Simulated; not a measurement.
**Run report: Al, single-point calculation**

- system: Al (P6₃/mmc, 8 atoms in the cell)
- method: DFT PBE, scalar-relativistic, plane waves, PAW, no spin polarisation

The structure derives from a Materials Project entry. It belongs to a series of runs on one base structure; here: the host in the larger cell, on the changed cell's mesh. Figures and captions count atoms from 1; the log counts them from 0 in places.

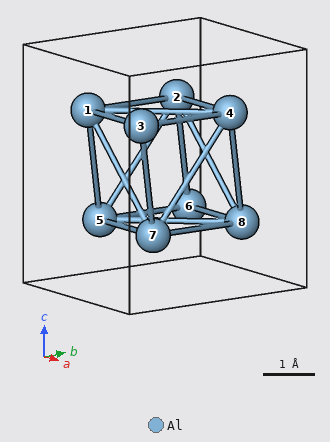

Fig. 1: The input geometry (ball-and-stick view of the cell of the calculation, seen slightly off an axis; atoms are numbered from 1 in the order of the input). Near neighbours in the crystal (not all of them lie inside the picture): Al has 12 Al at 2.84 to 2.89 Å.

The input
```yaml
crystal:
  lattice:
    - [5.6803073504, -1.0e-10, 0.0]
    - [-2.8401536752, 4.9192904668, 0.0]
    - [0.0, 0.0, 4.7543579465]
  atoms:
    - { symbol: Al, position: [0.3333333333, 0.1666666667, 0.75] }
    - { symbol: Al, position: [0.3333333333, 0.6666666667, 0.75] }
    - { symbol: Al, position: [0.8333333333, 0.1666666667, 0.75] }
    - { symbol: Al, position: [0.8333333333, 0.6666666667, 0.75] }
    - { symbol: Al, position: [0.1666666667, 0.3333333333, 0.25] }
    - { symbol: Al, position: [0.1666666667, 0.8333333333, 0.25] }
    - { symbol: Al, position: [0.6666666667, 0.3333333333, 0.25] }
    - { symbol: Al, position: [0.6666666667, 0.8333333333, 0.25] }
basis:
  ecutwfc: 420
kpoints:
  mp_grid: { grid: [6, 6, 6] }
hamiltonian:
  xc: pbe
scf:
  occupations: { method: gaussian, width: 0.1 }
output:
  forces: true
  stress: true
  eigenvalues: true
```

Run as:
```bash
dft run input.yaml --threads 2 --pin off --max-ram 5120MiB --backend cpu --events-out ev --progress --plain --runs-dir out
```

What the program printed
```
Engine: dft, x86_64-unknown-linux-gnu
Pseudopotentials: kind: paw
Pseudopotential: Al, paw, valence charge 3, recommended cutoff 420 eV (normal), Al.paw
Functional definition: PBE
  parameter kappa = 0.804
  parameter beta = 0.06672455060314922
  exchange = pbe_x(kappa = kappa, mu = beta*pi^2/3)
  correlation = pbe_c(beta = beta)
Crystal: 8 atoms, lattice volume = 132.851 Å³
Basis set: ecut = 420 eV, 2631 PW (Γ), exchange–correlation on 80×80×64 points (8 copies of the dense FFT grid, shifted against one another)
Bands: 20, of which v1, the nominal top of the filled ones, is band 12 counted from 1 (11 counted from 0)
Symmetry: 96 space group operations
Space group: P63/mmc (ITA 194), of the structure as read, at distance tolerance 5.1e-5 Å
k-points: 28 of 216
Non-local potential: Al, projectors of the file, l = 0: 2, l = 1: 2, l = 2: 1
PAW form: soft (Blöchl's): semilocal exchange-correlation on the pseudo side does not see the compensation charge
PAW one-centre angular grid: Al, 110 points (default); XC on 64 Gauss nodes
Initial density: superposition of atomic densities (neutral atoms: chi_scale 0, normalization atom), corrected by the library's trained network
Initial wavefunctions: pseudopotential atomic-orbital guess
Functional: x = pbe(κ = 0.804, μ = 0.2195149727645171), c = pbe(β = 0.06672455060314922)
SCF iter   1: F=—  HF=-4299.758923 eV  |F-HF|=—  |Δ(HF+E_count)|=         —  Δρ=1.81e-3  dr2=5.15e-3  ethr=1.77e-3  ⟨swp⟩=6.4  Hψ=3096  notcnv=0
preconditioner: auto → Resta (q_TF=auto, 2.051 Å⁻¹)  ε∞=6.6  [insulator: Δε(μ)=0.159 eV  Ē_g=6.694 eV  σ=0.100 eV  W_gap=0.53  n_scr=20 (ndim 8)  ℏωp=15.8 eV  f_vac=0.000  D(μ)=3.52/eV (n_scr^D=20)  ε∞_Penn≈6.6]
SCF iter   2: F=—  HF=-4299.758645 eV  |F-HF|=—  |Δ(HF+E_count)|=   2.78e-4  Δρ=1.04e-3  dr2=1.71e-3  ethr=2.15e-5  ⟨swp⟩=1.4  Hψ=806  notcnv=0
SCF iter   3: F=—  HF=-4299.758249 eV  |F-HF|=—  |Δ(HF+E_count)|=   3.96e-4  Δρ=4.85e-5  dr2=3.86e-6  ethr=7.11e-6  ⟨swp⟩=2.0  Hψ=790  notcnv=0
SCF iter   4: F=—  HF=-4299.758298 eV  |F-HF|=—  |Δ(HF+E_count)|=   4.88e-5  Δρ=1.96e-5  dr2=5.18e-7  ethr=1.61e-8  ⟨swp⟩=2.3  Hψ=845  notcnv=0
iter 5 did not close the SCF: its close was put off for the readings that it lacked (scf_convergence_deferred on its scf_iter line)
SCF iter   5: F=-4299.758298 eV  HF=-4299.758298 eV  |F-HF|=1.50e-10  |Δ(HF+E_count)|=   2.80e-8  Δρ=1.37e-6  dr2=2.02e-9  ethr=2.16e-9  ⟨swp⟩=2.0  Hψ=849  notcnv=0
SCF iter   6: F=-4299.758298 eV  HF=-4299.758298 eV  |F-HF|=1.65e-10  |Δ(HF+E_count)|=  3.86e-10  Δρ=5.77e-7  dr2=5.08e-10  ethr=8.43e-12  ⟨swp⟩=4.4  Hψ=2111  notcnv=0
SCF 1 converged in 6 iterations: F = -4299.758298 eV  dr2 = 5.08e-10
  greatest PAW one-centre occupation: 0.452 electrons in one spin orbital (limit 2), on the Al atom at site 7 (counted from 0), in its partial waves of l = 0
```

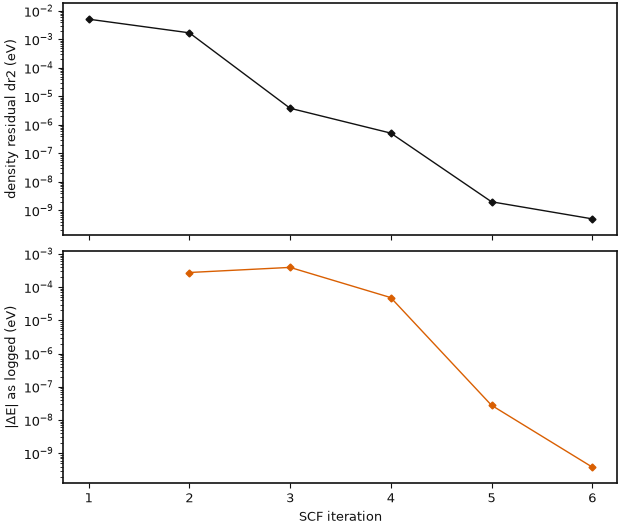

Fig. 2: Convergence of the self-consistent field: density residual dr2 and size of the energy change against the SCF iteration. The residual falls at every step.

```
SCF converged after 6 iterations
Free energy (F): -4299.758298 eV
Harris-Foulkes:  -4299.758298 eV  (|F-HF|=1.65e-10)
Internal energy: -4299.740746 eV  (E = F + TS)
E sigma→0 (E₀):  -4299.749522 eV
Entropy (-TS):   -0.017551 eV (-2.194 meV/atom)
Fermi energy:    7.818572 eV
--- Per-component energies (eV) ---
  E_band       = 83.548499
  E_kinetic    = 181.193088
  E_local      = 78.340223  (includes V_loc(G=0)·N_el)
  E_nonlocal   = 82.815600
  E_hartree    = 0.777066
  E_xc         = -317.517174
  E_vxc        = -231.176300  (∫ρ·V_xc dr)
  E_paw        = -3738.557336  (= ΣΔE_a)
  E_vpaw       = -29.178193  (= ΣTr[D̂ρ^β])
  E_aug_tail   = -0.000018  (compensation charges beyond the density's cutoff)
  E_ewald      = -586.792195
  E_smearing   = -0.017551  (= −TS)
  E_closure    = 0.000000  (closes the sum)
  Σ components = -4299.758298   (vs F -4299.758298, Δ=0.00e0)
--- Forces (eV/Å), atoms counted from 1 ---
  atom   1  Al    -0.00000000    -0.00000000     0.00000000
  atom   2  Al    -0.00000000    -0.00000000    -0.00000000
  atom   3  Al    -0.00000000    -0.00000000    -0.00000000
  atom   4  Al    -0.00000000    -0.00000000     0.00000000
  atom   5  Al     0.00000000     0.00000000     0.00000000
  atom   6  Al     0.00000000     0.00000000    -0.00000000
  atom   7  Al     0.00000000     0.00000000     0.00000000
  atom   8  Al    -0.00000000     0.00000000     0.00000000
  max |Σ_I F_I| component: 1.47e-17 eV/Å
--- Stress (GPa, compression-positive) ---
        0.664939      -0.000000       0.000000
       -0.000000       0.664939       0.000000
        0.000000       0.000000      -1.472462
  P = ⅓ Tr σ = -0.0475 GPa (-0.475 kbar)
--- Band table (eV; the first three rows and the last of 28) ---
  k-point 0: bands = ["-3.2091", "2.6864", "2.6864", "2.6864", "2.8468", "2.8468", "2.8468", "3.1913", "3.2004", "8.4795", "8.4795", "8.4795", "8.7782", "8.7782", "8.7782", "9.3439", "9.3439", "9.3439", "9.4414", "9.4414"]
  k-point 1: bands = ["-3.0274", "1.2670", "2.8598", "2.8598", "2.8598", "3.0147", "3.0147", "3.0147", "5.4458", "7.0613", "7.0613", "7.0613", "7.1854", "7.1854", "7.1854", "11.1369", "11.1369", "11.1369", "11.2423", "11.2423"]
  k-point 2: bands = ["-2.4837", "-0.3291", "3.3683", "3.3683", "3.3683", "3.5053", "3.5053", "3.5053", "5.5722", "5.5722", "5.5722", "5.6806", "5.6806", "5.6806", "8.0024", "13.4281", "13.4281", "13.4281", "13.6091", "13.6091"]
  k-point 27: bands = ["0.4179", "0.4179", "0.4179", "0.4179", "0.4179", "0.4179", "5.6283", "5.6283", "6.3615", "6.3615", "6.9677", "6.9677", "11.6171", "11.6171", "11.6171", "11.6171", "11.6171", "11.6171", "11.7481", "11.7481"]
```

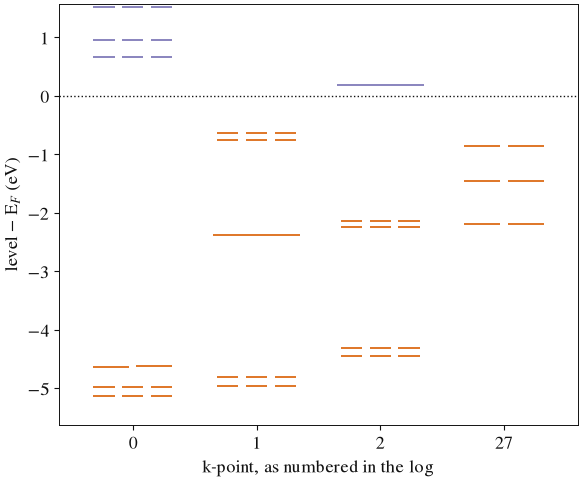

Fig. 3: Kohn–Sham levels near the Fermi level (dotted) at the few k-points that the log prints; levels within 0.02 eV of each other stand side by side. The system is metallic on the full mesh.

Results in brief

```json
{"quantity": "outcome", "value": "converged"}
{"quantity": "space group (tolerance 0.01 Å)", "value": "P6₃/mmc (194)"}
{"quantity": "electrons treated", "value": "24"}
{"quantity": "free energy", "value": "−4299.7583 eV"}
{"quantity": "Fermi energy", "value": "7.819 eV"}
{"quantity": "gap on the k-point mesh", "value": "none (metallic)"}
{"quantity": "pressure", "value": "−0.05 GPa"}
{"quantity": "largest force (length of the vector)", "value": "under 0.001 eV/Å"}
{"quantity": "hardware", "value": "2 threads of Intel Xeon @ 2.90GHz (Ice Lake), 16 GiB of memory available, shared host"}
{"quantity": "wall time", "value": "2.2 s (CPU time 4.1 s)"}
{"quantity": "peak memory", "value": "0.47 GiB"}
```
